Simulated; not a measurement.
# Free energy of BP against volume

BP, cubic, space group F4̄3m (No. 216). Phonons at six volumes (PBE, Quantum ESPRESSO) give the vibrational free energy that is added to the static energy. Triangles mark the minima; the curves are shifted so that they don't overlap.

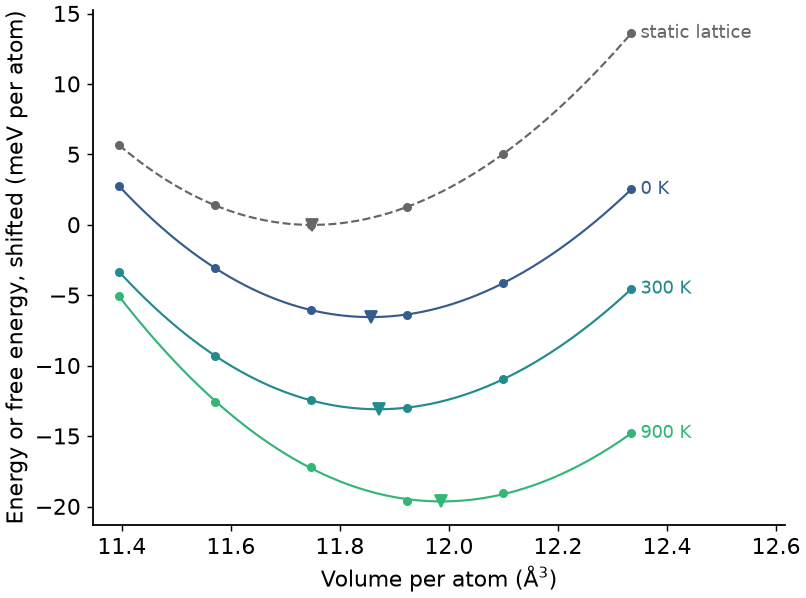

Zero-point vibrations alone move the best volume from 11.75 to 11.86 Å³ per atom, by 0.92 %. At 900 K the minimum lies at 11.99 Å³, 1.1 % above that at 0 K. Where phonons soften on expansion, a larger volume gains entropy, and with temperature that outweighs the elastic cost.

Values given without a source come from calculations.

Wall times in the study that this comes from, which may hold more runs than are used here (PBE, BP, cutoff 40 Ry), on shared hosts:

| program | run | atoms | k-mesh | supercell | hardware | runs | wall time |
| --- | --- | --- | --- | --- | --- | --- | --- |
| Quantum ESPRESSO's pw.x | SCF | 2 | 6×6×6 | – | 8 MPI ranks of Arm Neoverse V1 | 1 | 1.2 s |
| Quantum ESPRESSO's pw.x | cell relaxation | 2 | 10×10×10 | – | 8 MPI ranks of Arm Neoverse V1 | 1 | 4.1 s |
| Quantum ESPRESSO's pw.x | SCF | 2 | 12×12×12 | – | 8 MPI ranks of Arm Neoverse V1 | 6 | 1.9 to 2.1 s each |
| Quantum ESPRESSO's ph.x | phonons by linear response | 2 | 12×12×12 | – | 8 MPI ranks of Arm Neoverse V1 | 6 | 16 to 18 s each |
| Quantum ESPRESSO's pw.x | SCF | 54 in the unit cell | 3×3×3 | 3×3×3 | 4 MPI ranks of Arm Neoverse V1 | 7 | 11 to 14 min each |

Each time is that of one step. Some steps read the files of earlier runs, which need not all be listed here.

[This study's Quantum ESPRESSO runs used version 7.5.]
